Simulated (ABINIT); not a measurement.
## One-shot and iterated GW across 6 crystals

Aim: the change of gap from eigenvalue and quasiparticle self-consistency over a set of crystals.

Gaps and energies not marked as measured are computed: ABINIT 10.8.3, plane waves, norm-conserving files.

The database entry behind the starting cell differs from later determinations by our own check (an axis about 0.4 % short against later determinations), so it need not match the best structure at ambient conditions.

### 1. Method

Loops that did not settle are left out of this table. Each loop was run until the gap settled to 0.01 to 0.02 eV. evGW0 updates the levels in G alone, evGW those in G and W, QSGW levels and orbitals. Where a scheme ran at other bands or cutoff, its change from its own G0W0 step is added to the G0W0 column.

One of the inputs, for NaCl (Fm-3m):

```
acell 3*1.0 Angstrom
rprim 
  0.000000000000 2.810000000000 2.810000000000
  2.810000000000 0.000000000000 2.810000000000
  2.810000000000 2.810000000000 0.000000000000
ntypat 2
znucl 11 17
natom 2
typat 1 2
xred 
  0.000000000000 0.000000000000 0.000000000000
  0.500000000000 0.500000000000 0.500000000000
pp_dirpath "pseudos"
pseudos "Na.upf, Cl.upf"
ecut 38
ngkpt 4 4 4
nshiftk 1
shiftk 0 0 0
kptopt 1
chksymbreak 0
istwfk *1
occopt 1
irdwfk 1
optdriver 4
nband 37
gwcalctyp 0
ecutsigx 38
symsigma 1
nkptgw 1
kptgw 
  0.0000000000 0.0000000000 0.0000000000
bdgw 
  6 12
ecuteps 3.9
irdscr 1
ppmodel 1
indata_prefix "in"
outdata_prefix "out"
tmpdata_prefix "tmp"
```

### 2. The crystals

```tsv
crystal	space group	atoms	Å³/atom	start	mesh	bands	screening cutoff (eV)
NaCl (Fm-3m)	Fm-3m	2	22.2	PBE	4×4×4	37	106.1
MgH2 (P4_2/mnm)	P4_2/mnm	6	10.3	PBE	4×4×4	83	108.8
PtSeS (P3m1)	P3m1	3	21.2	LDA	3×3×2	50	87.1
GaN (F-43m)	F-43m	2	11.4	LDA	4×4×4	30	108.8
MgO2 (R-3m)	R-3m	3	10.4	LDA	4×4×4	48	130.6
AgCl (Pm-3m)	Pm-3m	2	20.2	LDA	4×4×4	62	130.6
```

### 3. Gaps on the mesh

In eV.

```tsv
crystal	start	G0W0	evGW0	evGW	QSGW
NaCl (Fm-3m)	5.15	7.91	8.30	9.07	9.38
MgH2 (P4_2/mnm)	3.90	5.85	6.19	6.76	6.97
PtSeS (P3m1)	0.39	1.10	1.18	1.27	1.00
GaN (F-43m)	1.75	2.82	2.98	3.29	3.43
MgO2 (R-3m)	2.14	5.02	5.52	6.53	6.84
AgCl (Pm-3m)	0.27	1.70	1.92	2.40	2.72
```

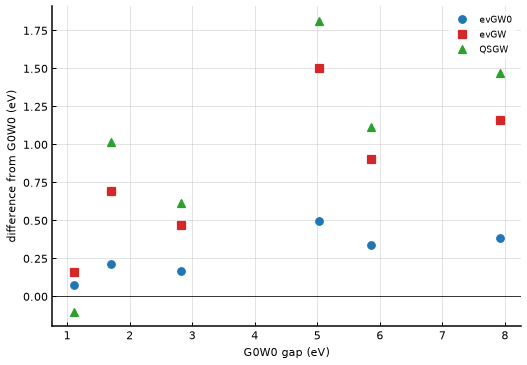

Each treatment against G0W0.

### 4. Differences

```tsv
treatment	crystals	mean change from G0W0 (eV)	least	most	mean change (% of the gap)
evGW0	6	+0.28	+0.07	+0.50	+8
evGW	6	+0.82	+0.16	+1.50	+22
QSGW	6	+0.99	−0.10	+1.81	+24
```

### 5. What came out

| Quantity | Value |
| --- | --- |
| crystals | 6 |
| nearest to G0W0 | evGW0, +0.28 eV on average |
| farthest from G0W0 | QSGW, +0.99 eV on average |

In words: Against G0W0 the mean changes are +0.28 eV (evGW0), +0.82 eV (evGW) and +0.99 eV (QSGW). Updating W usually weakens the screening, since the gap it sees is wider. Relative to its gap, AgCl (Pm-3m) responds most to QSGW: +1.01 eV on 1.70 eV. Vertex terms are left out. In the updated screening the q = 0 part is built from Kohn-Sham bands under a rigid shift, the other q from the quasiparticle levels. For PtSeS: with d states at the gap, one-shot GW leans hard on its start. For AgCl, GaN and PtSeS: the many-body steps are scalar-relativistic: spin-orbit coupling is not in them. For PtSeS: the runs have no spin polarisation. For a closed low-spin shell that is the natural state; where a d or f shell is open it is a constraint, and the gap is then not the crystal's own.

Measured cost of this study's runs, whether or not they are used above (ABINIT), on shared hosts:

| run | level | formula | atoms | k-mesh | cutoff | bands | screening cutoff | frequencies | hardware | runs | wall time |
| --- | --- | --- | --- | --- | --- | --- | --- | --- | --- | --- | --- |
| SCF | LDA | AgCl; GaN | 2 | 6×6×6 to 8×8×8 | 39 Ha to 45 Ha | – | – | – | 4 MPI ranks of Arm Neoverse V2 | 2 | 8.7 to 13 s each |
| bands | LDA | AgCl; GaN | 2 | – | 39 Ha to 45 Ha | – | – | – | 4 MPI ranks of Arm Neoverse V2 | 2 | 10 to 11 s each |
| states at fixed density | LDA | AgCl; GaN | 2 | 4×4×4 | 39 Ha to 45 Ha | 34 to 47 | – | – | 4 MPI ranks of Arm Neoverse V2 | 2 | 4.6 to 8.4 s each |
| screening | LDA | AgCl; GaN | 2 | 4×4×4 | 39 Ha to 45 Ha | 30 to 43 | 4 Ha | plasmon pole | 4 MPI ranks of Arm Neoverse V2 | 2 | 4.7 to 8.1 s each |
| G0W0 self-energy | LDA | AgCl; GaN | 2 | 4×4×4 | 39 Ha to 45 Ha | 30 to 43 | 4 Ha | plasmon pole | 4 MPI ranks of Arm Neoverse V2 | 2 | 2.6 to 3.2 s each |
| QSGW self-energy, one cycle | LDA | AgCl; GaN | 2 | 4×4×4 | 39 Ha to 45 Ha | 30 to 43 | 4 Ha | plasmon pole | 4 MPI ranks of Arm Neoverse V2 | 10 | 32 s to 1.7 min each |
| screening, one cycle | LDA | AgCl; GaN | 2 | 4×4×4 | 39 Ha to 45 Ha | 30 to 43 | 4 Ha | plasmon pole | 4 MPI ranks of Arm Neoverse V2 | 16 | 2.4 to 7.1 s each |
| SCF | LDA | AgCl; PtSeS | 2 to 3 | 6×6×4 to 6×6×6 | 39 Ha to 48 Ha | – | – | – | 4 MPI ranks of Arm Neoverse V1 | 2 | 11 to 80 s each |
| bands | LDA | AgCl; PtSeS | 2 to 3 | – | 39 Ha to 48 Ha | – | – | – | 4 MPI ranks of Arm Neoverse V1 | 2 | 14 s to 1.7 min each |
| states at fixed density | LDA | AgCl; PtSeS | 2 to 3 | 3×3×2 to 4×4×4 | 39 Ha to 48 Ha | 54 to 68 | – | – | 4 MPI ranks of Arm Neoverse V1 | 2 | 15 to 27 s each |
| screening | LDA | AgCl; PtSeS | 2 to 3 | 3×3×2 to 4×4×4 | 39 Ha to 48 Ha | 50 to 62 | 3.2 Ha to 4.8 Ha | plasmon pole | 4 MPI ranks of Arm Neoverse V1 | 2 | 12 to 14 s each |
| G0W0 self-energy | LDA | AgCl; PtSeS | 2 to 3 | 3×3×2 to 4×4×4 | 39 Ha to 48 Ha | 50 to 62 | 3.2 Ha to 4.8 Ha | plasmon pole | 4 MPI ranks of Arm Neoverse V1 | 2 | 5 to 5.4 s each |
| evGW0 self-energy, one cycle | LDA | AgCl | 2 | 4×4×4 | 39 Ha | 62 | 4.8 Ha | plasmon pole | 4 MPI ranks of Arm Neoverse V1 | 4 | 2.3 min each |
| screening, one cycle | LDA | AgCl; PtSeS | 2 to 3 | 3×3×2 to 4×4×4 | 39 Ha to 48 Ha | 50 to 62 | 3.2 Ha to 4.8 Ha | plasmon pole | 4 MPI ranks of Arm Neoverse V1 | 20 | 4.6 to 13 s each |
| evGW self-energy, one cycle | LDA | AgCl | 2 | 4×4×4 | 39 Ha | 62 | 4.8 Ha | plasmon pole | 4 MPI ranks of Arm Neoverse V1 | 4 | 2.3 min each |
| SCF | LDA | MgO2 | 3 | 8×8×8 | 38 Ha | – | – | – | 8 MPI ranks of Arm Neoverse V1 | 1 | 20 s |
| bands | LDA | MgO2 | 3 | – | 38 Ha | – | – | – | 8 MPI ranks of Arm Neoverse V1 | 1 | 8.6 s |
| states at fixed density | LDA | MgO2 | 3 | 4×4×4 | 38 Ha | 38 | – | – | 8 MPI ranks of Arm Neoverse V1 | 1 | 5.7 s |
| screening | LDA | MgO2 | 3 | 4×4×4 | 38 Ha | 34 | 4 Ha | plasmon pole | 8 MPI ranks of Arm Neoverse V1 | 1 | 6.9 s |
| G0W0 self-energy | LDA | MgO2 | 3 | 4×4×4 | 38 Ha | 34 | 4 Ha | plasmon pole | 8 MPI ranks of Arm Neoverse V1 | 1 | 2.7 s |
| QSGW self-energy, one cycle | LDA | MgO2 | 3 | 4×4×4 | 38 Ha | 34 | 4 Ha | plasmon pole | 8 MPI ranks of Arm Neoverse V1 | 5 | 44 to 45 s each |
| screening, one cycle | LDA | MgO2 | 3 | 4×4×4 | 38 Ha | 34 | 4 Ha | plasmon pole | 8 MPI ranks of Arm Neoverse V1 | 8 | 2.5 to 6.7 s each |
| SCF | LDA | MgO2 | 3 | 8×8×8 | 38 Ha | – | – | – | 8 MPI ranks of Intel Xeon Platinum 8375C at 2.90GHz (Ice Lake) | 1 | 37 s |
| bands | LDA | MgO2 | 3 | – | 38 Ha | – | – | – | 8 MPI ranks of Intel Xeon Platinum 8375C at 2.90GHz (Ice Lake) | 1 | 17 s |
| states at fixed density | LDA | MgO2 | 3 | 4×4×4 | 38 Ha | 52 | – | – | 8 MPI ranks of Intel Xeon Platinum 8375C at 2.90GHz (Ice Lake) | 1 | 14 s |
| screening | LDA | MgO2 | 3 | 4×4×4 | 38 Ha | 48 | 4.8 Ha | plasmon pole | 8 MPI ranks of Intel Xeon Platinum 8375C at 2.90GHz (Ice Lake) | 1 | 30 s |
| G0W0 self-energy | LDA | MgO2 | 3 | 4×4×4 | 38 Ha | 48 | 4.8 Ha | plasmon pole | 8 MPI ranks of Intel Xeon Platinum 8375C at 2.90GHz (Ice Lake) | 1 | 6.7 s |
| evGW0 self-energy, one cycle | LDA | MgO2 | 3 | 4×4×4 | 38 Ha | 48 | 4.8 Ha | plasmon pole | 8 MPI ranks of Intel Xeon Platinum 8375C at 2.90GHz (Ice Lake) | 3 | 50 to 68 s each |
| screening, one cycle | LDA | MgO2 | 3 | 4×4×4 | 38 Ha | 48 | 4.8 Ha | plasmon pole | 8 MPI ranks of Intel Xeon Platinum 8375C at 2.90GHz (Ice Lake) | 8 | 6.2 to 20 s each |
| evGW self-energy, one cycle | LDA | MgO2 | 3 | 4×4×4 | 38 Ha | 48 | 4.8 Ha | plasmon pole | 8 MPI ranks of Intel Xeon Platinum 8375C at 2.90GHz (Ice Lake) | 4 | 59 s to 1.8 min each |
| SCF | LDA | GaN | 2 | 8×8×8 | 45 Ha | – | – | – | 8 MPI ranks of Arm Neoverse V2 | 2 | 7.1 to 7.6 s each |
| bands | LDA | GaN | 2 | – | 45 Ha | – | – | – | 8 MPI ranks of Arm Neoverse V2 | 2 | 6 to 6.3 s each |
| states at fixed density | LDA | GaN | 2 | 4×4×4 to 6×6×6 | 45 Ha | 89 to 131 | – | – | 8 MPI ranks of Arm Neoverse V2 | 2 | 11 to 22 s each |
| screening | LDA | GaN | 2 | 4×4×4 to 6×6×6 | 45 Ha | 81 to 123 | 8.3 Ha to 9 Ha | plasmon pole | 8 MPI ranks of Arm Neoverse V2 | 2 | 7.1 to 80 s each |
| G0W0 self-energy | LDA | GaN | 2 | 4×4×4 to 6×6×6 | 45 Ha | 81 to 123 | 8.3 Ha to 9 Ha | plasmon pole | 8 MPI ranks of Arm Neoverse V2 | 2 | 4.4 to 12 s each |
| QSGW self-energy, one cycle | LDA | GaN | 2 | 4×4×4 | 45 Ha | 81 | 8.3 Ha | plasmon pole | 8 MPI ranks of Arm Neoverse V2 | 6 | 45 to 50 s each |
| screening, one cycle | LDA | GaN | 2 | 4×4×4 to 6×6×6 | 45 Ha | 81 to 123 | 8.3 Ha to 9 Ha | plasmon pole | 8 MPI ranks of Arm Neoverse V2 | 15 | 2.7 to 81 s each |
| evGW0 self-energy, one cycle | LDA | GaN | 2 | 6×6×6 | 45 Ha | 123 | 9 Ha | plasmon pole | 8 MPI ranks of Arm Neoverse V2 | 3 | 4.2 min each |
| evGW self-energy, one cycle | LDA | GaN | 2 | 6×6×6 | 45 Ha | 123 | 9 Ha | plasmon pole | 8 MPI ranks of Arm Neoverse V2 | 3 | 4.2 to 4.3 min each |
| SCF | LDA | PtSeS | 3 | 6×6×4 | 48 Ha | – | – | – | 4 MPI ranks of Intel Xeon Platinum 8259CL at 2.50GHz (Skylake/Cascade Lake) | 1 | 1.7 min |
| bands | LDA | PtSeS | 3 | – | 48 Ha | – | – | – | 4 MPI ranks of Intel Xeon Platinum 8259CL at 2.50GHz (Skylake/Cascade Lake) | 1 | 2.1 min |
| states at fixed density | LDA | PtSeS | 3 | 3×3×2 | 48 Ha | 72 | – | – | 4 MPI ranks of Intel Xeon Platinum 8259CL at 2.50GHz (Skylake/Cascade Lake) | 1 | 45 s |
| screening | LDA | PtSeS | 3 | 3×3×2 | 48 Ha | 66 | 3.9 Ha | plasmon pole | 4 MPI ranks of Intel Xeon Platinum 8259CL at 2.50GHz (Skylake/Cascade Lake) | 1 | 21 s |
| G0W0 self-energy | LDA | PtSeS | 3 | 3×3×2 | 48 Ha | 66 | 3.9 Ha | plasmon pole | 4 MPI ranks of Intel Xeon Platinum 8259CL at 2.50GHz (Skylake/Cascade Lake) | 1 | 7.7 s |
| evGW0 self-energy, one cycle | LDA | PtSeS | 3 | 3×3×2 | 48 Ha | 66 | 3.9 Ha | plasmon pole | 4 MPI ranks of Intel Xeon Platinum 8259CL at 2.50GHz (Skylake/Cascade Lake) | 4 | 37 to 38 s each |
| screening, one cycle | LDA | PtSeS | 3 | 3×3×2 | 48 Ha | 66 | 3.9 Ha | plasmon pole | 4 MPI ranks of Intel Xeon Platinum 8259CL at 2.50GHz (Skylake/Cascade Lake) | 4 | 12 to 13 s each |
| evGW self-energy, one cycle | LDA | PtSeS | 3 | 3×3×2 | 48 Ha | 66 | 3.9 Ha | plasmon pole | 4 MPI ranks of Intel Xeon Platinum 8259CL at 2.50GHz (Skylake/Cascade Lake) | 2 | 37 s each |
| QSGW self-energy, one cycle | LDA | PtSeS | 3 | 3×3×2 | 48 Ha | 50 | 3.2 Ha | plasmon pole | 4 MPI ranks of Arm Neoverse V1 | 7 | 28 to 30 s each |
| SCF | PBE | MgH2 | 6 | 4×4×6 | 38 Ha | – | – | – | 8 MPI ranks of Arm Neoverse V1 | 1 | 7.6 s |
| bands | PBE | MgH2 | 6 | – | 38 Ha | – | – | – | 8 MPI ranks of Arm Neoverse V1 | 1 | 9.5 s |
| states at fixed density | PBE | MgH2 | 6 | 4×4×4 | 38 Ha | 135 | – | – | 8 MPI ranks of Arm Neoverse V1 | 1 | 3.1 min |
| screening | PBE | MgH2 | 6 | 4×4×4 | 38 Ha | 127 | 4.8 Ha | plasmon pole | 8 MPI ranks of Arm Neoverse V1 | 1 | 67 s |
| G0W0 self-energy | PBE | MgH2 | 6 | 4×4×4 | 38 Ha | 127 | 4.8 Ha | plasmon pole | 8 MPI ranks of Arm Neoverse V1 | 1 | 17 s |
| evGW0 self-energy, one cycle | PBE | MgH2 | 6 | 4×4×4 | 38 Ha | 127 | 4.8 Ha | plasmon pole | 8 MPI ranks of Arm Neoverse V1 | 4 | 3.3 min each |
| screening, one cycle | PBE | MgH2 | 6 | 4×4×4 | 38 Ha | 127 | 4.8 Ha | plasmon pole | 8 MPI ranks of Arm Neoverse V1 | 6 | 8.4 to 63 s each |
| evGW self-energy, one cycle | PBE | MgH2 | 6 | 4×4×4 | 38 Ha | 127 | 4.8 Ha | plasmon pole | 8 MPI ranks of Arm Neoverse V1 | 3 | 3.3 min each |
| SCF | PBE | MgH2 | 6 | 4×4×6 | 38 Ha | – | – | – | 8 MPI ranks of Arm Neoverse V2 | 1 | 6.7 s |
| bands | PBE | MgH2 | 6 | – | 38 Ha | – | – | – | 8 MPI ranks of Arm Neoverse V2 | 1 | 7.9 s |
| states at fixed density | PBE | MgH2 | 6 | 4×4×4 | 38 Ha | 91 | – | – | 8 MPI ranks of Arm Neoverse V2 | 1 | 20 s |
| screening | PBE | MgH2 | 6 | 4×4×4 | 38 Ha | 83 | 4 Ha | plasmon pole | 8 MPI ranks of Arm Neoverse V2 | 1 | 30 s |
| G0W0 self-energy | PBE | MgH2 | 6 | 4×4×4 | 38 Ha | 83 | 4 Ha | plasmon pole | 8 MPI ranks of Arm Neoverse V2 | 1 | 8.3 s |
| QSGW self-energy, one cycle | PBE | MgH2 | 6 | 4×4×4 | 38 Ha | 83 | 4 Ha | plasmon pole | 8 MPI ranks of Arm Neoverse V2 | 5 | 82 to 84 s each |
| screening, one cycle | PBE | MgH2 | 6 | 4×4×4 | 38 Ha | 83 | 4 Ha | plasmon pole | 8 MPI ranks of Arm Neoverse V2 | 8 | 4.9 to 28 s each |
| SCF | PBE | NaCl | 2 | 6×6×6 | 38 Ha | – | – | – | 8 MPI ranks of AMD EPYC 9R45 (Zen 5) | 2 | 3.3 to 3.5 s each |
| bands | PBE | NaCl | 2 | – | 38 Ha | – | – | – | 8 MPI ranks of AMD EPYC 9R45 (Zen 5) | 2 | 4.7 to 5.1 s each |
| states at fixed density | PBE | NaCl | 2 | 4×4×4 to 6×6×6 | 38 Ha | 88 to 132 | – | – | 8 MPI ranks of AMD EPYC 9R45 (Zen 5) | 2 | 6.1 to 26 s each |
| screening | PBE | NaCl | 2 | 4×4×4 to 6×6×6 | 38 Ha | 80 to 124 | 5 Ha to 6 Ha | plasmon pole | 8 MPI ranks of AMD EPYC 9R45 (Zen 5) | 2 | 4.8 to 34 s each |
| G0W0 self-energy | PBE | NaCl | 2 | 4×4×4 to 6×6×6 | 38 Ha | 80 to 124 | 5 Ha to 6 Ha | plasmon pole | 8 MPI ranks of AMD EPYC 9R45 (Zen 5) | 2 | 2.7 to 4.2 s each |
| QSGW self-energy, one cycle | PBE | NaCl | 2 | 4×4×4 | 38 Ha | 80 | 5 Ha | plasmon pole | 8 MPI ranks of AMD EPYC 9R45 (Zen 5) | 7 | 78 to 80 s each |
| screening, one cycle | PBE | NaCl | 2 | 4×4×4 to 6×6×6 | 38 Ha | 80 to 124 | 5 Ha to 6 Ha | plasmon pole | 8 MPI ranks of AMD EPYC 9R45 (Zen 5) | 16 | 2.3 to 38 s each |
| evGW0 self-energy, one cycle | PBE | NaCl | 2 | 6×6×6 | 38 Ha | 124 | 6 Ha | plasmon pole | 8 MPI ranks of AMD EPYC 9R45 (Zen 5) | 4 | 11 min each |
| evGW self-energy, one cycle | PBE | NaCl | 2 | 6×6×6 | 38 Ha | 124 | 6 Ha | plasmon pole | 8 MPI ranks of AMD EPYC 9R45 (Zen 5) | 1 | 12 min |
| SCF | PBE | NaCl | 2 | 6×6×6 | 38 Ha | – | – | – | 4 MPI ranks of Arm Neoverse V2 | 1 | 7.7 s |
| bands | PBE | NaCl | 2 | – | 38 Ha | – | – | – | 4 MPI ranks of Arm Neoverse V2 | 1 | 11 s |
| states at fixed density | PBE | NaCl | 2 | 4×4×4 | 38 Ha | 41 | – | – | 4 MPI ranks of Arm Neoverse V2 | 1 | 6.5 s |
| screening | PBE | NaCl | 2 | 4×4×4 | 38 Ha | 37 | 3.9 Ha | plasmon pole | 4 MPI ranks of Arm Neoverse V2 | 1 | 5.5 s |
| G0W0 self-energy | PBE | NaCl | 2 | 4×4×4 | 38 Ha | 37 | 3.9 Ha | plasmon pole | 4 MPI ranks of Arm Neoverse V2 | 1 | 2.6 s |
| evGW0 self-energy, one cycle | PBE | NaCl | 2 | 4×4×4 | 38 Ha | 37 | 3.9 Ha | plasmon pole | 4 MPI ranks of Arm Neoverse V2 | 4 | 44 to 45 s each |
| screening, one cycle | PBE | NaCl | 2 | 4×4×4 | 38 Ha | 37 | 3.9 Ha | plasmon pole | 4 MPI ranks of Arm Neoverse V2 | 7 | 2.5 to 5.2 s each |
| evGW self-energy, one cycle | PBE | NaCl | 2 | 4×4×4 | 38 Ha | 37 | 3.9 Ha | plasmon pole | 4 MPI ranks of Arm Neoverse V2 | 4 | 45 to 47 s each |

Each time is that of one step. Some steps read the files of earlier runs, which need not all be listed here.

[Logs are printed without paths, hosts, clocks, repeated set-up lines and the standing remarks that a program may print on its own settings, such as how far it seeks lower states.]

[Left out beforehand: crystals with runaway screening, known faults of the files or negative or very small gaps, and measured values struck by readers.]

[Hosts, paths, dates, database ids (printed as entryN), source tags and the programs' standing remarks are cut or masked in the printed files.]
